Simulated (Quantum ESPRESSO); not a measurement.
# Energy mapping worked by hand: MnS (Browneite)

Can a spin model with one coupling foretell the energy of a further order of MnS (Browneite)?

Method: PBE with U = 4 eV on Mn d (ortho-atomic projectors); plane waves with GBRV 1.5 PBE potentials, no spin-orbit coupling, in Quantum ESPRESSO 7.5.

## (1) The starting structure

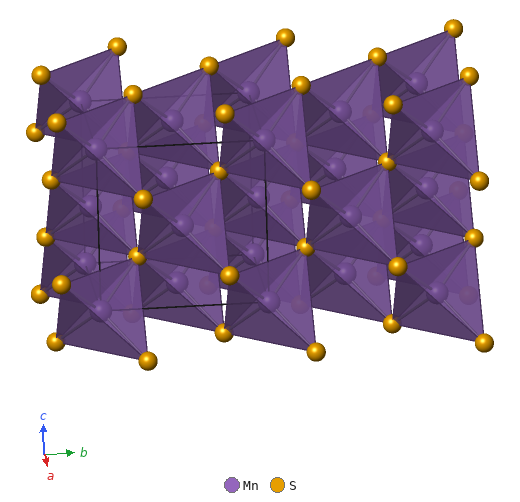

The cell as given, slightly off an axis (manganese purple, sulfur orange). 1×2×1 cells are drawn. This picture shows the conventional cell, with its axes. Some periodic images of atoms are drawn too.

The cell comes from the Crystallography Open Database.

## (2) The parallel order

All energies count from this run.

File pw.in:

```
&CONTROL
  calculation = 'scf'
  prefix = 'pwscf'
  outdir = './tmp'
  pseudo_dir = './pseudo'
  disk_io = 'nowf'
/
&SYSTEM
  ibrav = 0
  celldm(1) = 8
  nat = 2
  ntyp = 2
  ecutwfc = 40
  ecutrho = 280
  nbnd = 19
  occupations = 'smearing'
  smearing = 'fd'
  degauss = 0.00367493
  nspin = 2
  starting_magnetization(1) = 0.3
  starting_magnetization(2) = 0
/
&ELECTRONS
  conv_thr = 4d-09
  electron_maxstep = 150
  mixing_beta = 0.3
/
ATOMIC_SPECIES
Mn     54.9380 mn_pbe_v1.5.uspp.F.UPF
S      32.0600 s_pbe_v1.4.uspp.F.UPF
CELL_PARAMETERS alat
   0.0000000000000    0.6614041436190    0.6614041436190
   0.6614041436190    0.0000000000000    0.6614041436190
   0.6614041436190    0.6614041436190    0.0000000000000
ATOMIC_POSITIONS crystal
Mn      0.0000000000    0.0000000000    0.0000000000
S       0.2500000000    0.2500000000    0.2500000000
K_POINTS automatic
8 8 8 0 0 0
HUBBARD {ortho-atomic}
U Mn-3d 4.0000
```

On the command line:

```
$ OMP_NUM_THREADS=1 mpirun -n 4 pw.x -nk 4 -in pw.in > pw.out
```

What it wrote:

```text
Program PWSCF v.7.5 starts
     [... lines left out ...]
     number of atoms/cell      =            2
     [... lines left out ...]
     number of electrons       =        21.00
     number of Kohn-Sham states=           19
     kinetic-energy cutoff     =      40.0000  Ry
     charge density cutoff     =     280.0000  Ry
     scf convergence threshold =      4.0E-09
     [... lines left out ...]
     24 Sym. Ops. (no inversion) found
     [... lines left out ...]
     number of k points=    29  Fermi-Dirac smearing, width (Ry)=  0.0037
     [... lines left out ...]
     iteration # 10     ecut=    40.00 Ry     beta= 0.30
     [... lines left out ...]
     Magnetic moment per site  (integrated on atomic sphere of radius R)
     atom   1 (R=0.236)  charge= 12.9056  magn=  4.3638
     atom   2 (R=0.236)  charge=  4.2534  magn=  0.0486
     [... lines left out ...]
     Tr[ns(  1)] (up, down, total) =   4.95751  0.26085  5.21835
     [... lines left out ...]
     the Fermi energy is     7.8006 ev
!    total energy              =    -235.32789003 Ry
     estimated scf accuracy    <          1.3E-09 Ry
     smearing contrib. (-TS)   =      -0.00000000 Ry
     [... lines left out ...]
     total magnetization       =     5.00 Bohr mag/cell
     absolute magnetization    =     5.00 Bohr mag/cell
     convergence has been achieved in  10 iterations
   JOB DONE.
```

It took 5.5 s on 4 MPI ranks of Intel Xeon 6975P-C (Granite Rapids), shared host; peak memory 0.37 GiB; 21 s of CPU time.

Spin moment in the atom's sphere by atom:

| atom | spin moment in the atom's sphere (μB) |
| --- | --- |
| Mn1 | 4.36 |
| S2 | 0.05 |

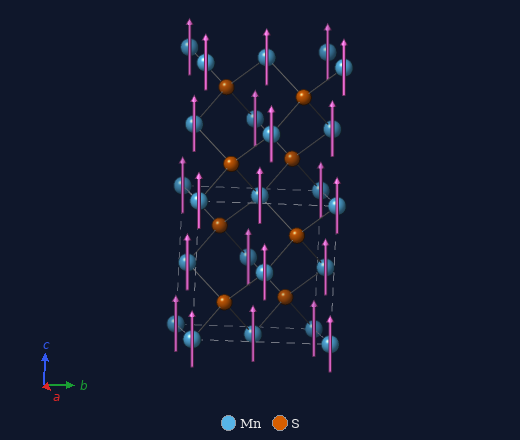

Spin moment in the atom's sphere as arrows, the longest 4.36 μB. Up and down stand for the sign. Arrows give size and sign along the axis of quantisation, drawn up and down the page. Bonds to atoms that aren't drawn are left out. 1×1×2 conventional cells are drawn. Some periodic images of atoms are drawn too.

This step gave:

* smearing term TS: 3.59e-8 eV
* magnetization: 5 μB
* absolute magnetization: 5 μB
* final state: ferromagnetic

## (3) The orders used for the fit

The other orders were run with the same settings, on meshes that hold the same points. Free energies are divided by the number of Mn atoms; q is in fractions of the reciprocal vectors of the first run's cell.

```csv
order,atoms,mesh,free energy (eV),eV per Mn,largest moment (μB)
F +,2,8×8×8,-3201.7991,-3201.7991,4.36
"AF q=(0,1/2,1/2) +-",4,8×4×8,-6403.8053,-3201.9026,4.29
```

## (4) Counting neighbours

With E = −Σ J e_i·e_j over ordered pairs of unit vectors, turning a neighbour from parallel to opposed costs 2J a Mn atom. So an order lies 2 Σ n J over the parallel one, n being the opposed neighbours in each shell.

```csv
shell,distance (Å),neighbours,"opposed in AF q=(0,1/2,1/2) +-","opposed in AF q=(0,0,1/2) +-"
J1,3.96,12,8,6
J2,5.60,6,0,6
```

Only J1 is kept, as an effective coupling that takes up all reversed shells.

## (5) Solving

```
2 × 8 × J1 = -103.6 meV    (AF q=(0,1/2,1/2) +-)
J1 = -6.48 meV
```

## (6) The test

The couplings now give the orders that were left out:

```
2 × 6 × (-6.48) = -77.8 meV    (AF q=(0,0,1/2) +-)
```

The runs themselves:

```
            order  atoms   mesh  free energy (eV)   eV per Mn  largest moment (μB)  over the parallel order (meV)  foretold (meV)
AF q=(0,0,1/2) +-      4  8×8×4        -6403.7578  -3201.8789                 4.31                          -79.8           -77.8
```

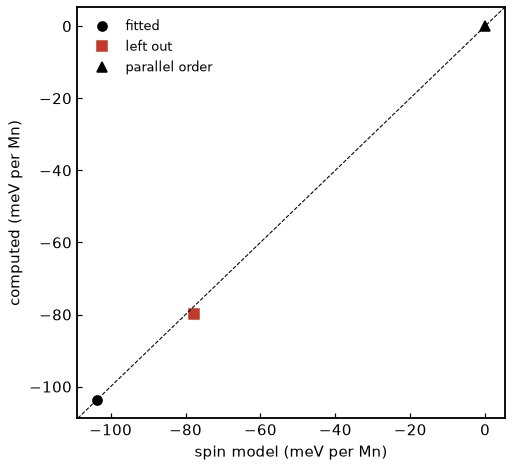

Computed energies of the orders against the model; the dashed line marks agreement.

## (7) What came out

| Item | Value |
| --- | --- |
| effective J1 (Mn–Mn at 3.96 Å) | -6.48 meV |
| largest miss on the orders left out | 2.0 meV |

**Reading.** The model misses the order left out by 2.0 meV, 2.0 % of the largest energy difference, so it holds on this test. The largest moment changes by 1.6 % between the orders. Shells that were dropped are folded into the couplings or show in the miss.

[Logs and program files are shortened in this print: banners, set-up blocks, solver, clock and traceback lines can be left out without a mark of their own.]

[Logs are printed without paths, hosts, clocks, repeated set-up lines and the standing remarks that a program may print on its own settings, such as how far it seeks lower states.]

[Hosts, paths, dates, database ids (printed as entryN), source tags and the programs' standing remarks are cut or masked in the printed files.]

[Where a cell is said to come from a database of computed structures, the database is the Materials Project.]
